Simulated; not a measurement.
Run report: KCo₂As₂, single-point calculation

The run: single-point calculation of KCo₂As₂ (I4/mmm, 5 atoms in the cell). Method and program: DFT r2SCAN, scalar-relativistic, plane waves, PAW, no spin polarisation.

The structure derives from a Materials Project entry. It belongs to a series of runs on one base structure; here: the database's cell and atoms. Figures and captions count atoms from 1; the log counts them from 0 in places.

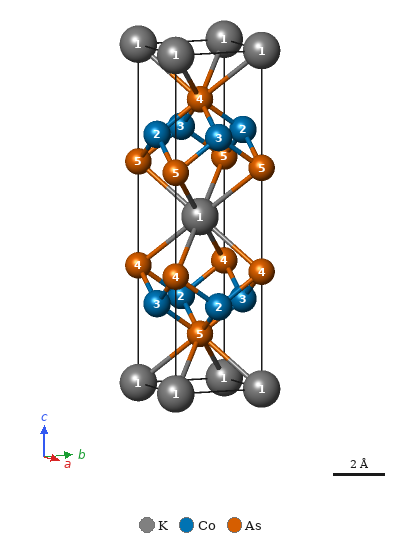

**Figure 1.** The input geometry (ball-and-stick view of the cell 2 times as large as that of the calculation, set on its symmetry axes, seen slightly off an axis; atoms are numbered from 1 in the order of the input). An atom can appear more than once, as a periodic image. Near neighbours in the periodic cell (some may lie outside the picture): K has 8 As at 3.37 Å; Co has 4 As at 2.29 Å; As has 4 Co at 2.29 Å and 4 K at 3.37 Å.

Input file:
```yaml
crystal:
  lattice:
    - [-1.8699690938, 1.8699690938, 6.8199068568]
    - [1.8699690938, -1.8699690938, 6.8199068568]
    - [1.8699690938, 1.8699690938, -6.8199068568]
  atoms:
    - { symbol: K, position: [0.0, 0.0, 0.0] }
    - { symbol: Co, position: [0.75, 0.25, 0.5] }
    - { symbol: Co, position: [0.25, 0.75, 0.5] }
    - { symbol: As, position: [0.34654986, 0.34654986, 0.0] }
    - { symbol: As, position: [0.65345014, 0.65345014, 0.0] }
basis:
  ecutwfc: 500
kpoints:
  mp_grid: { grid: [14, 14, 14] }
hamiltonian:
  xc: r2scan
scf:
  occupations: { method: gaussian, width: 0.1 }
output:
  forces: true
  stress: true
  eigenvalues: true
  populations: true
  write_density: true
  write_potential: true
  elf: true
  volumetric_format: npy
```

Hardware: 2 threads of Arm Neoverse V2, 24 GiB of memory available, shared host.

Run as:
```bash
dft run input.yaml --threads 2 --pin off --max-ram 5120MiB --backend cpu --events-out ev --progress --plain --runs-dir out
```

What the program printed:
```
basis.fft_grid_basis auto: the FFT boxes are laid along the combinations [[1, -1, 0], [0, 1, 0], [1, 0, 1]] of the cell's own vectors, 5.289, 7.315 and 3.740 Å long. The dense box has 40×54×30 points. Along the cell's own vectors, as sized, it would have 54×54×54, 2.43 times as many. Of the 16 symmetry operations that the crystal satisfies within crystal.symmetry.tolerance (time reversal apart; of a slab, those that keep its plane) the dense box along the cell's own vectors carries 16, and the one as laid loses 14 of those. basis.fft_grid_basis: typed keeps the cell's own vectors: state it where this run's energies or levels are differenced outside the engine with another run's, or held beside a run that keeps those vectors. Those combinations have planes normal to reciprocal vector 3, as the cell's own vectors have. Each planar average written beside output.write_density, output.write_potential has a row for each plane of the box: 30. The volumetric files lie along those combinations, not along the cell's own vectors: a cube or XSF file states them, and fields.json those of NumPy files.
Engine: dft, aarch64-unknown-linux-gnu
Pseudopotentials: kind: paw
Pseudopotential: K, paw, valence charge 9, recommended cutoff 500 eV (meta_gga), K.paw
Pseudopotential: Co, paw, valence charge 17, recommended cutoff 500 eV (meta_gga), Co.paw
Pseudopotential: As, paw, valence charge 15, recommended cutoff 500 eV (meta_gga), As.paw
Functional definition: r2SCAN
  parameter k0 = 0.174
  parameter k1 = 0.065
  parameter a1 = 4.9479
  exchange = r2scan_x(k0 = k0, k1 = k1, a1 = a1)
  correlation = r2scan_c
Crystal: 5 atoms, lattice volume = 95.391 Å³
Basis set: ecut = 500 eV, 2437 PW (Γ), FFT grids on a1−a2, a2, a1+a3, exchange–correlation on 160×216×120 points (64 copies of the dense FFT grid, shifted against one another)
Bands: 44, of which v1, the nominal top of the filled ones, is band 37 counted from 1 (36 counted from 0)
Symmetry: 16 space group operations
Space group: I4/mmm (ITA 139), of the structure as read, at distance tolerance 4.6e-5 Å
k-points: 244 of 2744
Non-local potential: K, projectors of the file, l = 0: 3, l = 1: 2, l = 2: 2
Non-local potential: Co, projectors of the file, l = 0: 3, l = 1: 2, l = 2: 3, l = 3: 1
Non-local potential: As, projectors of the file, l = 0: 2, l = 1: 2, l = 2: 3, l = 3: 1
PAW form: soft (Blöchl's): semilocal exchange-correlation on the pseudo side does not see the compensation charge
PAW frozen core: K, regenerated for the run's functional (the file was generated under x = pbe(κ = 0.804, μ = 0.2195149727645171), c = pbe(β = 0.06672455060314922))
PAW frozen core: Co, regenerated for the run's functional (the file was generated under x = pbe(κ = 0.804, μ = 0.2195149727645171), c = pbe(β = 0.06672455060314922))
PAW frozen core: As, regenerated for the run's functional (the file was generated under x = pbe(κ = 0.804, μ = 0.2195149727645171), c = pbe(β = 0.06672455060314922))
PAW one-centre angular grid: K, 302 points (default); XC on 160 Gauss nodes
PAW one-centre angular grid: Co, 590 points (default); XC on 160 Gauss nodes
PAW one-centre angular grid: As, 590 points (default); XC on 160 Gauss nodes
Initial density: superposition of atomic densities (neutral atoms: chi_scale 0, normalization atom), corrected by the library's trained network
Initial wavefunctions: pseudopotential atomic-orbital guess
Functional: x = r2scan, c = r2scan; τ floored in thin density (d = 2e-4 eV/Å³)
SCF iter   1: F=—  HF=-21536.505498 eV  |F-HF|=—  |Δ(HF+E_count)|=         —  Δρ=8.05e-3  dr2=4.59e-2  dr2_τ=7.79e-2  ethr=1.77e-3  ⟨swp⟩=7.2  Hψ=41392  notcnv=0
preconditioner: auto → LDOS  [metal: Δε(μ)=0.003 eV  Ē_g=9.339 eV  σ=0.100 eV  W_gap=0.02  n_scr=32 (ndim 8)  ℏωp=22.5 eV  f_vac=0.062  D(μ)=1.71/eV (n_scr^D=10)  β→1.0]
SCF iter   2: F=—  HF=-21536.632301 eV  |F-HF|=—  |Δ(HF+E_count)|=   1.27e-1  Δρ=5.03e-3  dr2=2.10e-2  dr2_τ=8.59e-4  ethr=6.28e-5  ⟨swp⟩=2.1  Hψ=22694  notcnv=0  defer=486
SCF iter   3: F=—  HF=-21536.629306 eV  |F-HF|=—  |Δ(HF+E_count)|=   2.99e-3  Δρ=5.13e-3  dr2=1.76e-2  dr2_τ=1.41e-4  ethr=2.88e-5  ⟨swp⟩=2.0  Hψ=18545  notcnv=0  defer=486
SCF iter   4: F=—  HF=-21536.626723 eV  |F-HF|=—  |Δ(HF+E_count)|=   2.58e-3  Δρ=5.42e-4  dr2=2.27e-4  dr2_τ=3.35e-5  ethr=2.41e-5  ⟨swp⟩=2.0  Hψ=13405  notcnv=0  defer=486
SCF iter   5: F=—  HF=-21536.626601 eV  |F-HF|=—  |Δ(HF+E_count)|=   1.22e-4  Δρ=4.02e-4  dr2=1.04e-4  dr2_τ=1.65e-6  ethr=3.11e-7  ⟨swp⟩=2.0  Hψ=17232  notcnv=0  defer=486
SCF iter   6: F=—  HF=-21536.626601 eV  |F-HF|=—  |Δ(HF+E_count)|=   1.88e-7  Δρ=1.12e-4  dr2=8.20e-6  dr2_τ=5.37e-7  ethr=1.42e-7  ⟨swp⟩=1.2  Hψ=10391  notcnv=0  defer=486
SCF iter   7: F=—  HF=-21536.626606 eV  |F-HF|=—  |Δ(HF+E_count)|=   4.91e-6  Δρ=1.43e-5  dr2=1.17e-7  dr2_τ=5.87e-9  ethr=1.12e-8  ⟨swp⟩=2.8  Hψ=17466  notcnv=0  defer=486
SCF iter   8: F=-21536.626606 eV  HF=-21536.626606 eV  |F-HF|=2.10e-9  |Δ(HF+E_count)|=   7.60e-8  Δρ=2.74e-6  dr2=3.63e-9  dr2_τ=3.02e-10  ethr=1.37e-10  ⟨swp⟩=13.4  Hψ=74650  notcnv=0
SCF 1 converged in 8 iterations: F = -21536.626606 eV  dr2 = 3.63e-9
  greatest PAW one-centre occupation: 1.003 electrons in one spin orbital (limit 2), on the Co atom at site 2 (counted from 0), in its partial waves of l = 1
SCF converged after 8 iterations
Free energy (F): -21536.626606 eV
Harris-Foulkes:  -21536.626606 eV  (|F-HF|=2.10e-9)
Internal energy: -21536.618183 eV  (E = F + TS)
E sigma→0 (E₀):  -21536.622394 eV
Entropy (-TS):   -0.008423 eV (-1.685 meV/atom)
Fermi energy:    10.880956 eV
--- Per-component energies (eV) ---
  E_band       = -1329.856884
  E_kinetic    = 1377.003531
  E_local      = -15146.691070  (includes V_loc(G=0)·N_el)
  E_nonlocal   = -406.980734
  E_hartree    = 7113.458562
  E_xc         = -599.351309
  E_vxc        = -817.618616  (∫ρ·V_xc dr)
  E_paw        = -7537.220176  (= ΣΔE_a)
  E_vpaw       = -612.068152  (= ΣTr[D̂ρ^β])
  E_aug_tail   = 0.000057  (compensation charges beyond the density's cutoff)
  E_vtau       = 49.584518  (kinetic-family band-sum trace: ∫τ·v_τ [+ j·A + Jᵃ·Aᵃ] dr)
  E_ewald      = -6333.135630
  E_core_change = -3.701413  (= ΣΔE_core)
  E_smearing   = -0.008423  (= −TS)
  E_closure    = -0.000000  (closes the sum)
  Σ components = -21536.626606   (vs F -21536.626606, Δ=0.00e0)
--- Forces (eV/Å), atoms counted from 1 ---
  atom   1  K     -0.00000000     0.00000000     0.00000000
  atom   2  Co    -0.00000000     0.00000000     0.00000000
  atom   3  Co     0.00000000     0.00000000     0.00000000
  atom   4  As     0.00000000     0.00000000    -0.03772764
  atom   5  As     0.00000000     0.00000000     0.03772764
  max |Σ_I F_I| component: 6.94e-18 eV/Å
--- Stress (GPa, compression-positive) ---
        0.040015      -0.000000       0.000000
       -0.000000       0.040015      -0.000000
        0.000000       0.000000       0.014615
  P = ⅓ Tr σ = 0.0315 GPa (0.315 kbar)
--- Band table (eV; the first three rows and the last of 244) ---
  k-point 0: bands = ["-87.7338", "-87.7164", "-49.7013", "-49.7013", "-49.6118", "-49.6118", "-49.4601", "-49.4396", "-25.5633", "-25.5604", "-25.5465", "-25.5465", "-25.5456", "-25.5456", "-25.5456", "-25.5438", "-25.5257", "-25.5257", "-21.5749", "-4.3856", "-4.2158", "-4.2158", "-2.5715", "-0.7653", "5.2664", "6.2125", "6.8987", "6.8987", "7.6353", "8.0467", "8.0467", "9.4099", "9.4730", "9.8614", "10.4637", "10.4637", "10.7392", "12.6910", "13.6040", "13.6040", "14.4721", "14.6557", "15.9940", "15.9950"]
  k-point 1: bands = ["-87.7333", "-87.7168", "-49.7019", "-49.6965", "-49.6168", "-49.6113", "-49.4595", "-49.4401", "-25.5630", "-25.5603", "-25.5467", "-25.5465", "-25.5459", "-25.5456", "-25.5455", "-25.5439", "-25.5256", "-25.5256", "-21.5724", "-4.3739", "-4.2423", "-4.2297", "-2.4799", "-0.7580", "5.3597", "6.2574", "6.7782", "6.9264", "7.6961", "7.8296", "8.0115", "9.4021", "9.4852", "9.8091", "10.1826", "10.2898", "10.9407", "12.6814", "13.0442", "13.1255", "15.0518", "15.2240", "16.1513", "16.2975"]
  k-point 2: bands = ["-87.7321", "-87.7180", "-49.7035", "-49.6829", "-49.6309", "-49.6101", "-49.4580", "-49.4414", "-25.5622", "-25.5598", "-25.5471", "-25.5466", "-25.5464", "-25.5456", "-25.5455", "-25.5442", "-25.5253", "-25.5252", "-21.5653", "-4.3426", "-4.3058", "-4.2685", "-2.2243", "-0.7340", "5.6022", "6.3923", "6.5006", "7.0040", "7.2697", "7.8418", "7.9190", "9.3656", "9.4923", "9.6721", "9.8465", "9.8962", "11.0966", "12.2725", "12.5394", "12.5861", "15.8366", "15.8788", "16.5968", "17.1483"]
  k-point 243: bands = ["-87.7338", "-87.7164", "-49.7013", "-49.7013", "-49.6118", "-49.6118", "-49.4601", "-49.4396", "-25.5633", "-25.5604", "-25.5466", "-25.5466", "-25.5456", "-25.5455", "-25.5455", "-25.5438", "-25.5261", "-25.5253", "-21.5749", "-4.4447", "-4.2158", "-4.2158", "-2.3123", "-1.0449", "5.7442", "5.9619", "6.8814", "6.8814", "7.6354", "8.0641", "8.0641", "9.3873", "9.8617", "10.2306", "10.4990", "10.4990", "10.5352", "10.7392", "13.5270", "13.5270", "14.6535", "15.2075", "16.4774", "16.9724"]
--- Löwdin populations: 5 sites ---
  site symbol       q [e]
     0      K      8.2571
     1     Co     16.5670
     2     Co     16.5670
     3     As     15.5420
     4     As     15.5420
  spilling = 0.007192 (of n_electrons = 73.000000)
```

File populations.tsv:
```
# site	symbol	l	j	q
# orbitals = lowdin
# n_electrons = 73.000000
# spilling = 0.007192
0	K	0_3S	-	1.983535
0	K	0_4S	-	0.290684
0	K	1_3P	-	5.982839
1	Co	0_3S	-	1.979727
1	Co	0_4S	-	0.560851
1	Co	1_3P	-	5.993951
1	Co	2_3D	-	8.032429
2	Co	0_3S	-	1.979727
2	Co	0_4S	-	0.560851
2	Co	1_3P	-	5.993951
2	Co	2_3D	-	8.032429
3	As	0_4S	-	1.707614
3	As	1_4P	-	3.836128
3	As	2_3D	-	9.998257
4	As	0_4S	-	1.707614
4	As	1_4P	-	3.836128
4	As	2_3D	-	9.998257
```

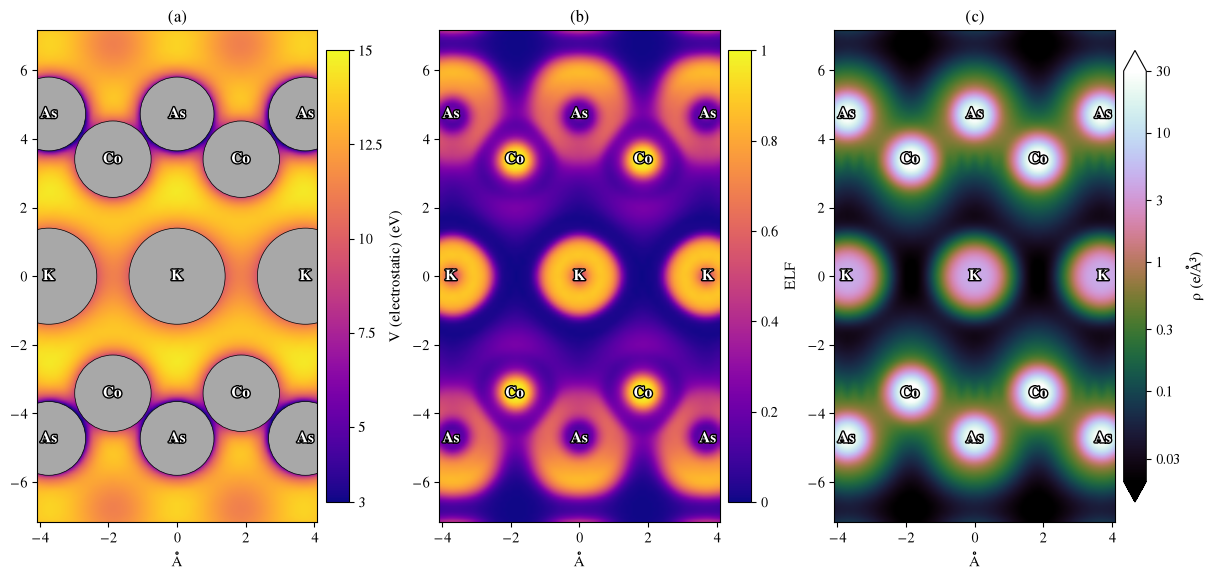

**Figure 2.** (a) electrostatic potential (local pseudopotential plus Hartree) felt by an electron; (b) ELF; (c) valence electron density on the (100) plane of the conventional cell. Grey discs, where drawn, cover atomic cores. Co–As (2.29 Å): the density is about 0.58 e/Å³ at the midpoint; the ELF is about 0.45 at the midpoint. Away from the nuclei the density in this plane falls to 0.02 e/Å³ at its lowest. The strong features right at K and Co lie inside the PAW spheres (semicore, d or f shells) and say nothing about bonding. Outside the cores the potential energy rises away from the atoms and is highest about 2.1 Å from the nearest atoms; outside the discs it spans about 11 eV, and its zero is arbitrary. Core electrons are frozen (PAW), so the fields are smoothed inside the atomic spheres.

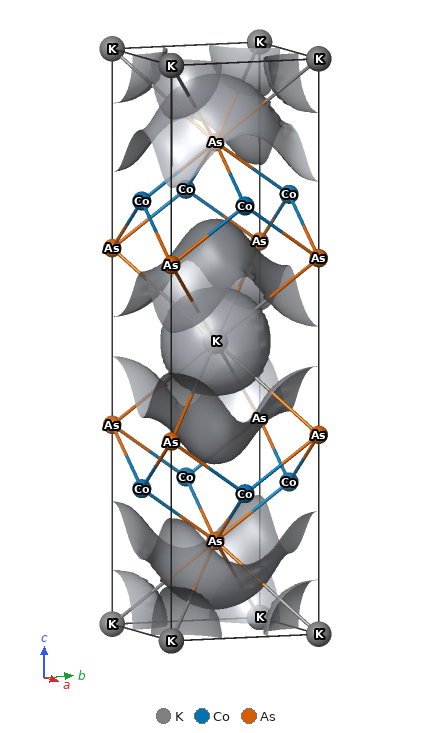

**Figure 3.** Isosurface of the valence electron density at 0.1 e/Å³ (grey), seen slightly off an axis. Sticks mark near contacts. The outline is the cell set on symmetry axes. At this value the density is joined into sheets; it holds about 95 % of the electrons treated as valence (semicore included). It is pinched off along the K–As (3.37 Å) contacts. On the grid the lowest density along these lines, outside the cores, is 0.58 e/Å³ (Co–As, 2.29 Å) and 0.07 e/Å³ (K–As, 3.37 Å).

Key numbers:

```tsv
quantity	value
outcome	converged
space group (tolerance 0.01 Å)	I4/mmm (139)
electrons treated	73
free energy	−21536.6266 eV
Fermi energy	10.881 eV
gap on the k-point mesh	none (metallic)
pressure	0.03 GPa
largest force (length of the vector)	0.038 eV/Å
wall time	88 s (CPU time 2.9 min)
peak memory	1.2 GiB
```

Remarks:

The run has no spin polarisation, so a magnetic state may lie lower.
